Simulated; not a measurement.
Geometry relaxation of Ta12HO (part 1 of 3)

System: Ta12HO (slab, 14 atoms in the cell).
Method: DFT PBE+D3(BJ), scalar-relativistic, plane waves, PAW, spin-polarised.

The structure derives from an entry of the Crystallography Open Database. The input holds or restrains some coordinates. Forces given for the steps count only the free coordinates. It belongs to a series of runs on one base structure; here: 1 OH a cell, anchor, over a hollow Ta-Ta-Ta site.

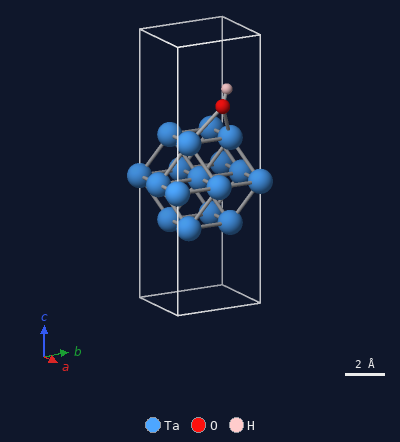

The starting structure (ball-and-stick view of the cell of the calculation, with the vacuum cut short, seen slightly off an axis). An atom can appear more than once, as a periodic image.

**Input**
```yaml
crystal:
  lattice:
    - [5.6896945749, 0.0, 0.0]
    - [-1.8965648583, 5.364295489, 0.0]
    - [0.0, 0.0, 23.5256161669]
  atoms:
    - { symbol: Ta, position: [0.25, 0.25, 0.3400548553] }
    - { symbol: Ta, position: [0.25, 0.75, 0.3400548553] }
    - { symbol: Ta, position: [0.75, 0.25, 0.3400548553] }
    - { symbol: Ta, position: [0.75, 0.75, 0.3400548553] }
    - { symbol: Ta, position: [0.5, 0.5, 0.4368308264] }
    - { symbol: Ta, position: [0.5, 0.0, 0.4368308264] }
    - { symbol: Ta, position: [0.0, 0.5, 0.4368308264] }
    - { symbol: Ta, position: [0.0, 0.0, 0.4368308264] }
    - { symbol: Ta, position: [0.75, 0.75, 0.533418056] }
    - { symbol: Ta, position: [0.75, 0.25, 0.533418056] }
    - { symbol: Ta, position: [0.25, 0.75, 0.533418056] }
    - { symbol: Ta, position: [0.25, 0.25, 0.533418056] }
    - { symbol: O, position: [0.9166666667, 0.5833333333, 0.6150312213], spin: 1.0 }
    - { symbol: H, position: [0.8948723339, 0.6433012239, 0.6524372554] }
basis:
  ecutwfc: 420
kpoints:
  mp_grid: { grid: [4, 4, 1] }
hamiltonian:
  xc: pbe
  dispersion: d3bj
scf:
  occupations: { method: gaussian, width: 0.1 }
output:
  forces: true
  eigenvalues: true
  populations: true
  write_density: true
  write_potential: true
  elf: true
  volumetric_format: npy
magnetization:
  spin_polarized: true
relax:
  adjacent_minimum: "off"
  f_tol: 0.04
  max_steps: 100
  constraints: [{ sites: [0, 1, 2, 3] }]
efield:
  axis: 3
  dipole_correction: true
  ramp_width: 0.04
```

Hardware: 8 threads of Arm Neoverse V2, 24 GiB of memory available, shared host.

Launch command:
```bash
dft run input.yaml --threads 8 --pin off --max-ram 20480MiB --backend cpu --events-out ev --progress --plain --runs-dir out
```

**The program's output**
```
Engine: dft, aarch64-unknown-linux-gnu
Pseudopotentials: kind: paw
Pseudopotential: Ta, paw, valence charge 13, recommended cutoff 420 eV (normal), Ta.paw
Pseudopotential: O, paw, valence charge 6, recommended cutoff 420 eV (normal), O.paw
Pseudopotential: H, paw, valence charge 1, recommended cutoff 420 eV (normal), H.paw
Functional definition: PBE
  parameter kappa = 0.804
  parameter beta = 0.06672455060314922
  exchange = pbe_x(kappa = kappa, mu = beta*pi^2/3)
  correlation = pbe_c(beta = beta)
Crystal: 14 atoms, lattice volume = 718.030 Å³
Basis set: ecut = 420 eV, 14039 PW (Γ), exchange–correlation on 80×80×320 points (8 copies of the dense FFT grid, shifted against one another)
Bands: 99, of which v1, the nominal top of the filled ones, is band 82 counted from 1 (81 counted from 0)
Symmetry: 1 space group operations
k-points: 10 of 16 (time reversal used)
Non-local potential: Ta, projectors of the file, l = 0: 3, l = 1: 2, l = 2: 2, l = 3: 1
Non-local potential: O, projectors of the file, l = 0: 2, l = 1: 2, l = 2: 1
Non-local potential: H, projectors of the file, l = 0: 2, l = 1: 1
PAW form: soft (Blöchl's): semilocal exchange-correlation on the pseudo side does not see the compensation charge
PAW one-centre angular grid: Ta, 590 points (default); XC on 64 Gauss nodes
PAW one-centre angular grid: O, 110 points (default); XC on 64 Gauss nodes
PAW one-centre angular grid: H, 110 points (default); XC on 64 Gauss nodes
Initial density: superposition of atomic densities (neutral atoms: chi_scale 0, normalization atom)
Starting moments: Σ|m| = 1 μB on 1 of 14 sites
Initial wavefunctions: pseudopotential atomic-orbital guess
Functional: x = pbe(κ = 0.804, μ = 0.2195149727645171), c = pbe(β = 0.06672455060314922)
SCF iter   1: F=—  HF=-119772.869306 eV  |F-HF|=—  |Δ(HF+E_count)|=         —  Δρ=2.25e-2 (↑1.92e-2 ↓2.25e-2)  dr2=8.55e1  dr2_m=3.46e-1  M=0.144 μB ∫|m|=0.458 μB  β_m=0.35  ethr=3.10e-3  p=-0.000 e·Å  D=-1.97e-6 V/Å  ΔV_dip=0.00 eV  dr2_dipole=1.39e-1  V_vac-E_F(+/−)=7.22/7.22 eV  ⟨swp⟩=9.4  Hψ=10101  notcnv=0
Mixer restart at iter 1: flushing history
efield: sawtooth ramp at fractional position 0.9762 (placed from the atoms, in the widest stretch of the axis that holds none; the zero of the levels goes with the place), width 0.0400; the density the first Hamiltonian is built on has a dipole p = -0.000 e·Å; the dipole correction subtracts the counter field D = -1.97e-6 V/Å, which shifts the + side's vacuum level by +0.00 eV against the − side's; the planar-averaged density in the ramp window peaks in size at 2.5e-6 e/Å³
preconditioner: auto → LDOS  [metal: Δε(μ)=0.006 eV  Ē_g=4.404 eV  σ=0.100 eV  W_gap=0.04  n_scr=106 (ndim 8)  ℏωp=11.2 eV  f_vac=0.590  D(μ)=12.08/eV (n_scr^D=66)]
spin=Collinear: LDOS preconditioning applied to the charge; magnetization (m = ρ↑ − ρ↓) channel mixes plain (no charge-response kernel on spin).
SCF iter   2: F=—  HF=-119769.053935 eV  |F-HF|=—  |Δ(HF+E_count)|=    3.82e0  Δρ=1.42e-2 (↑1.35e-2 ↓1.42e-2)  dr2=3.41e1  dr2_m=2.48e-1  M=0.081 μB ∫|m|=0.337 μB  β_m=0.52  ethr=3.10e-3  p=0.086 e·Å  D=2.18e-2 V/Å  ΔV_dip=-0.51 eV  dr2_dipole=4.46e-2  V_vac-E_F(+/−)=5.88/6.40 eV  ⟨swp⟩=3.8  Hψ=3385  notcnv=0  defer=134
density mixer auto → msr1: a metal under ldos (density of states about μ 1.75 of a free-electron gas's, 106 screened modes)
SCF iter   3: F=—  HF=-119767.314966 eV  |F-HF|=—  |Δ(HF+E_count)|=    1.74e0  Δρ=5.42e-3 (↑5.42e-3 ↓3.67e-3)  dr2=8.33e-1  dr2_m=2.65e-2  M=0.016 μB ∫|m|=0.141 μB  β_m=0.61  ethr=3.10e-3  p=0.151 e·Å  D=3.80e-2 V/Å  ΔV_dip=-0.89 eV  dr2_dipole=3.69e-2  V_vac-E_F(+/−)=3.91/4.80 eV  ⟨swp⟩=5.7  Hψ=4561  notcnv=0  defer=134
SCF iter   4: F=—  HF=-119767.342191 eV  |F-HF|=—  |Δ(HF+E_count)|=   2.72e-2  Δρ=1.90e-3 (↑1.90e-3 ↓1.90e-3)  dr2=2.02e-1  dr2_m=1.21e-2  M=0.013 μB ∫|m|=0.094 μB  β_m=0.75  ethr=5.11e-4  p=0.146 e·Å  D=3.68e-2 V/Å  ΔV_dip=-0.87 eV  dr2_dipole=4.56e-3  V_vac-E_F(+/−)=4.12/4.99 eV  ⟨swp⟩=3.7  Hψ=3250  notcnv=0  defer=134
SCF iter   5: F=—  HF=-119767.356340 eV  |F-HF|=—  |Δ(HF+E_count)|=         —  Δρ=9.45e-4 (↑9.45e-4 ↓5.94e-4)  dr2=1.39e-2  dr2_m=1.93e-3  M=0.007 μB ∫|m|=0.042 μB  β_m=0.75  ethr=1.24e-4  p=0.149 e·Å  D=3.75e-2 V/Å  ΔV_dip=-0.88 eV  dr2_dipole=4.17e-4  V_vac-E_F(+/−)=3.96/4.84 eV  ⟨swp⟩=2.0  Hψ=2445  notcnv=0  defer=134
SCF iter   6: F=—  HF=-119767.355320 eV  |F-HF|=—  |Δ(HF+E_count)|=   1.02e-3  Δρ=3.23e-4 (↑3.23e-4 ↓2.58e-4)  dr2=5.21e-3  dr2_m=1.97e-4  M=0.008 μB ∫|m|=0.022 μB  β_m=0.80  ethr=8.52e-6  p=0.149 e·Å  D=3.75e-2 V/Å  ΔV_dip=-0.88 eV  dr2_dipole=1.20e-4  V_vac-E_F(+/−)=3.91/4.80 eV  ⟨swp⟩=2.5  Hψ=2888  notcnv=0  defer=134
SCF iter   7: F=—  HF=-119767.355403 eV  |F-HF|=—  |Δ(HF+E_count)|=   8.29e-5  Δρ=1.59e-4 (↑1.59e-4 ↓1.36e-4)  dr2=2.04e-3  dr2_m=9.26e-6  M=0.008 μB ∫|m|=0.014 μB  β_m=0.68  ethr=3.20e-6  p=0.149 e·Å  D=3.76e-2 V/Å  ΔV_dip=-0.89 eV  dr2_dipole=2.50e-5  V_vac-E_F(+/−)=3.90/4.78 eV  ⟨swp⟩=2.2  Hψ=2742  notcnv=0  defer=134
SCF iter   8: F=—  HF=-119767.355297 eV  |F-HF|=—  |Δ(HF+E_count)|=   1.06e-4  Δρ=4.63e-5 (↑3.35e-5 ↓4.63e-5)  dr2=1.14e-4  dr2_m=1.28e-6  M=0.008 μB ∫|m|=0.010 μB  β_m=0.84  ethr=1.25e-6  p=0.149 e·Å  D=3.77e-2 V/Å  ΔV_dip=-0.89 eV  dr2_dipole=6.33e-7  V_vac-E_F(+/−)=3.90/4.78 eV  ⟨swp⟩=2.0  Hψ=2408  notcnv=0  defer=134
SCF iter   9: F=—  HF=-119767.355307 eV  |F-HF|=—  |Δ(HF+E_count)|=   9.66e-6  Δρ=1.32e-5 (↑1.32e-5 ↓1.27e-5)  dr2=5.37e-6  dr2_m=2.38e-7  M=0.007 μB ∫|m|=0.008 μB  β_m=0.80  ethr=7.01e-8  p=0.149 e·Å  D=3.77e-2 V/Å  ΔV_dip=-0.89 eV  dr2_dipole=3.16e-7  V_vac-E_F(+/−)=3.90/4.79 eV  ⟨swp⟩=2.4  Hψ=2691  notcnv=0  defer=134
SCF iter  10: F=—  HF=-119767.355311 eV  |F-HF|=—  |Δ(HF+E_count)|=   4.07e-6  Δρ=5.75e-6 (↑5.61e-6 ↓5.75e-6)  dr2=9.53e-7  dr2_m=1.19e-7  M=0.006 μB ∫|m|=0.007 μB  β_m=0.88  ethr=3.29e-9  p=0.149 e·Å  D=3.77e-2 V/Å  ΔV_dip=-0.89 eV  dr2_dipole=1.44e-7  V_vac-E_F(+/−)=3.90/4.79 eV  ⟨swp⟩=30.4  Hψ=22272  notcnv=0
SCF iter  11: F=-119767.355312 eV  HF=-119767.355312 eV  |F-HF|=6.67e-8  |Δ(HF+E_count)|=   1.04e-6  Δρ=3.94e-6 (↑3.94e-6 ↓3.88e-6)  dr2=2.72e-7  dr2_m=6.31e-8  M=0.005 μB ∫|m|=0.005 μB  ethr=5.85e-10  p=0.149 e·Å  D=3.76e-2 V/Å  ΔV_dip=-0.89 eV  dr2_dipole=2.17e-9  V_vac-E_F(+/−)=3.90/4.78 eV  ⟨swp⟩=13.1  Hψ=15890  notcnv=0
WARN: the starting moments were not kept: the SCF closed with an absolute magnetisation of 5.1e-3 μB, where they sum to 1 μB in size (1 site). That is at most 0.1 of that sum. Measured as dr2_m measures the in/out step, that magnetisation stands 9.6e-7 eV from none, at or under the dr2_threshold of 4.0e-5 eV: it is no larger than a step whose dr2_m would equal this threshold. The system may hold no moment; this SCF shows only that its start led to no more than that. To try another start: raise the starting moments (crystal.atoms[].spin, magnetization.per_species, magnetization.initial_magnetization, or on a non-collinear deck that types none of these the spinor_matrix: blocks that start its atoms; where the total moment is fixed, keep their sum and leave initial_magnetization as it is; typed ones take the place of any that the run laid by itself, positive ones on a crystal's lanthanoids without a Hubbard term where scf.initial_density.shell_occupations: [] is typed) or, if the notice of its spin-set hold's release reads "site moments contracting" or "site moments show no strong build", lengthen the hold (scf.mixing.spin_hold: { on: { confirm: 4 } }). Each may lead to a state that holds a moment. A second SCF, from the converged charge density, with the starting moments and any scf.initial_density.shell_occupations laid on it anew, would have followed, and was not run: the deck does not ask for one (magnetization.retry_lost_moments is false, the default). To let it run, set magnetization.retry_lost_moments: true and run the deck again, where that key's refused combinations let it; where memory then withholds it, that run's warning says so.
SCF 1 converged in 11 iterations: F = -119767.355312 eV  dr2 = 2.72e-7
  greatest PAW one-centre occupation: 1.000 electrons in one spin orbital (limit 2), on the Ta atom at site 1 (counted from 0), in its partial waves of l = 0
relax step   1: F+E_penalty+E_count = -119767.35531208 eV  Δ(F+E_penalty+E_count) = +0.000e0 eV  max|allowed force component| = 2.940e0 eV/Å  Δτ_max = 0.0000 Å  (11 SCF iters, dr2 threshold 4.00e-5 eV, accepted)
Initial density: handed on by an earlier stage of this run
Starting moments: Σ|m| = 1 μB on 1 of 14 sites; this step starts from the density that it was given
Initial wavefunctions: those handed on with the density
iter 1 solved again at ethr=8.02e-4 eV; its pass at ethr=3.10e-3 eV (dr2=1.31e0 eV) is discarded
SCF iter   1: F=—  HF=-119768.222928 eV  |F-HF|=—  |Δ(HF+E_count)|=         —  Δρ=7.38e-3 (↑6.16e-3 ↓7.38e-3)  dr2=1.34e0  dr2_m=1.14e-1  M=0.007 μB ∫|m|=0.060 μB  β_m=0.30  ethr=8.02e-4  p=0.149 e·Å  D=3.76e-2 V/Å  ΔV_dip=-0.89 eV  dr2_dipole=2.29e-2  V_vac-E_F(+/−)=3.88/4.77 eV  ⟨swp⟩=1.4  Hψ=7279  notcnv=0  defer=124
efield: sawtooth ramp at fractional position 0.9762 (handed on by an earlier solve), width 0.0400; the density the first Hamiltonian is built on has a dipole p = 0.149 e·Å; the dipole correction subtracts the counter field D = 3.76e-2 V/Å, which shifts the + side's vacuum level by -0.89 eV against the − side's; the planar-averaged density in the ramp window peaks in size at 2.0e-6 e/Å³
preconditioner: auto → LDOS  [metal: Δε(μ)=0.019 eV  Ē_g=4.043 eV  σ=0.100 eV  W_gap=0.11  n_scr=106 (ndim 8)  ℏωp=11.2 eV  f_vac=0.600  D(μ)=16.09/eV (n_scr^D=98)]
spin=Collinear: LDOS preconditioning applied to the charge; magnetization (m = ρ↑ − ρ↓) channel mixes plain (no charge-response kernel on spin).
SCF iter   2: F=—  HF=-119768.121974 eV  |F-HF|=—  |Δ(HF+E_count)|=   1.01e-1  Δρ=4.88e-3 (↑4.47e-3 ↓4.88e-3)  dr2=6.01e-1  dr2_m=6.22e-2  M=0.005 μB ∫|m|=0.045 μB  β_m=0.54  ethr=8.02e-4  p=0.182 e·Å  D=4.59e-2 V/Å  ΔV_dip=-1.08 eV  dr2_dipole=2.11e-2  V_vac-E_F(+/−)=3.69/4.77 eV  ⟨swp⟩=2.0  Hψ=2589  notcnv=0  defer=132
density mixer auto → msr1: a metal under ldos (density of states about μ 2.03 of a free-electron gas's, 106 screened modes)
SCF iter   3: F=—  HF=-119768.097487 eV  |F-HF|=—  |Δ(HF+E_count)|=   2.45e-2  Δρ=9.25e-4 (↑9.25e-4 ↓8.59e-4)  dr2=3.00e-2  dr2_m=2.91e-3  M=0.003 μB ∫|m|=0.012 μB  β_m=0.62  ethr=3.69e-4  p=0.222 e·Å  D=5.60e-2 V/Å  ΔV_dip=-1.32 eV  dr2_dipole=5.90e-3  V_vac-E_F(+/−)=3.46/4.78 eV  ⟨swp⟩=2.9  Hψ=2949  notcnv=0  defer=136
SCF iter   4: F=—  HF=-119768.099651 eV  |F-HF|=—  |Δ(HF+E_count)|=   2.16e-3  Δρ=1.96e-4 (↑1.96e-4 ↓1.76e-4)  dr2=2.60e-3  dr2_m=1.43e-5  M=0.002 μB ∫|m|=0.004 μB  β_m=0.63  ethr=1.84e-5  p=0.218 e·Å  D=5.49e-2 V/Å  ΔV_dip=-1.29 eV  dr2_dipole=5.25e-4  V_vac-E_F(+/−)=3.48/4.77 eV  ⟨swp⟩=2.2  Hψ=2919  notcnv=0  defer=132
SCF iter   5: F=—  HF=-119768.099853 eV  |F-HF|=—  |Δ(HF+E_count)|=   2.01e-4  Δρ=9.75e-5 (↑9.75e-5 ↓9.26e-5)  dr2=1.66e-4  dr2_m=1.59e-5  M=0.001 μB ∫|m|=0.002 μB  β_m=0.68  ethr=1.59e-6  p=0.216 e·Å  D=5.44e-2 V/Å  ΔV_dip=-1.28 eV  dr2_dipole=2.46e-5  V_vac-E_F(+/−)=3.49/4.77 eV  ⟨swp⟩=2.0  Hψ=2555  notcnv=0  defer=132
iter 6 did not close the SCF: its close was put off for a magnetic moment that had not settled (scf_convergence_deferred on its scf_iter line)
SCF iter   6: F=-119768.099912 eV  HF=-119768.099925 eV  |F-HF|=1.34e-5  |Δ(HF+E_count)|=   7.21e-5  Δρ=3.23e-5 (↑3.14e-5 ↓3.23e-5)  dr2=2.65e-5  dr2_m=8.53e-7  M=0.001 μB ∫|m|=0.001 μB  β_m=0.65  ethr=6.13e-8  p=0.216 e·Å  D=5.44e-2 V/Å  ΔV_dip=-1.28 eV  dr2_dipole=8.92e-7  V_vac-E_F(+/−)=3.49/4.77 eV  ⟨swp⟩=32.0  Hψ=22643  notcnv=0
SCF iter   7: F=-119768.099929 eV  HF=-119768.099929 eV  |F-HF|=2.88e-7  |Δ(HF+E_count)|=   3.95e-6  Δρ=8.09e-6 (↑8.09e-6 ↓7.40e-6)  dr2=2.24e-6  dr2_m=8.90e-8  M=0.001 μB ∫|m|=0.001 μB  ethr=1.63e-8  p=0.216 e·Å  D=5.43e-2 V/Å  ΔV_dip=-1.28 eV  dr2_dipole=9.97e-9  V_vac-E_F(+/−)=3.50/4.77 eV  ⟨swp⟩=15.6  Hψ=17659  notcnv=0
the starting moments were not kept: the SCF closed with an absolute magnetisation of 1.0e-3 μB, where they sum to 1 μB in size (1 site). That is at most 0.1 of that sum. Measured as dr2_m measures the in/out step, that magnetisation stands 2.3e-8 eV from none, at or under the dr2_threshold of 1.0e-4 eV: it is no larger than a step whose dr2_m would equal this threshold.
SCF 2 converged in 7 iterations: F = -119768.099929 eV  dr2 = 2.24e-6
  greatest PAW one-centre occupation: 1.000 electrons in one spin orbital (limit 2), on the Ta atom at site 2 (counted from 0), in its partial waves of l = 0
relax step   2: F+E_penalty+E_count = -119768.09992920 eV  Δ(F+E_penalty+E_count) = -7.446e-1 eV  max|allowed force component| = 1.139e0 eV/Å  Δτ_max = 0.1992 Å  (7 SCF iters, dr2 threshold 1.00e-4 eV, accepted)
[... from here on the SCF iterations and repeated set-up lines of each step are left out, up to the last step ...]
SCF 3 converged in 7 iterations: F = -119768.374223 eV  dr2 = 1.19e-6
relax step   3: F+E_penalty+E_count = -119768.37422329 eV  Δ(F+E_penalty+E_count) = -2.743e-1 eV  max|allowed force component| = 9.824e-1 eV/Å  Δτ_max = 0.1948 Å  (7 SCF iters, dr2 threshold 8.10e-5 eV, accepted)
SCF 4 converged in 6 iterations: F = -119768.478335 eV  dr2 = 3.26e-6
relax step   4: F+E_penalty+E_count = -119768.47833528 eV  Δ(F+E_penalty+E_count) = -1.041e-1 eV  max|allowed force component| = 4.368e-1 eV/Å  Δτ_max = 0.2000 Å  (6 SCF iters, dr2 threshold 1.00e-4 eV, accepted)
SCF 5 converged in 7 iterations: F = -119768.511661 eV  dr2 = 5.30e-7
relax step   5: F+E_penalty+E_count = -119768.51166070 eV  Δ(F+E_penalty+E_count) = -3.333e-2 eV  max|allowed force component| = 3.964e-1 eV/Å  Δτ_max = 0.2000 Å  (7 SCF iters, dr2 threshold 3.77e-5 eV, accepted)
SCF 6 converged in 6 iterations: F = -119768.527298 eV  dr2 = 4.34e-6
relax step   6: F+E_penalty+E_count = -119768.52729789 eV  Δ(F+E_penalty+E_count) = -1.564e-2 eV  max|allowed force component| = 1.032e-1 eV/Å  Δτ_max = 0.0933 Å  (6 SCF iters, dr2 threshold 3.11e-5 eV, accepted)
```

The PBE+D3(BJ) relaxation behind this (14 atoms in its input) took 2.8 min on 8 threads of Arm Neoverse V2. The machine was shared with other jobs. The program was a development build.
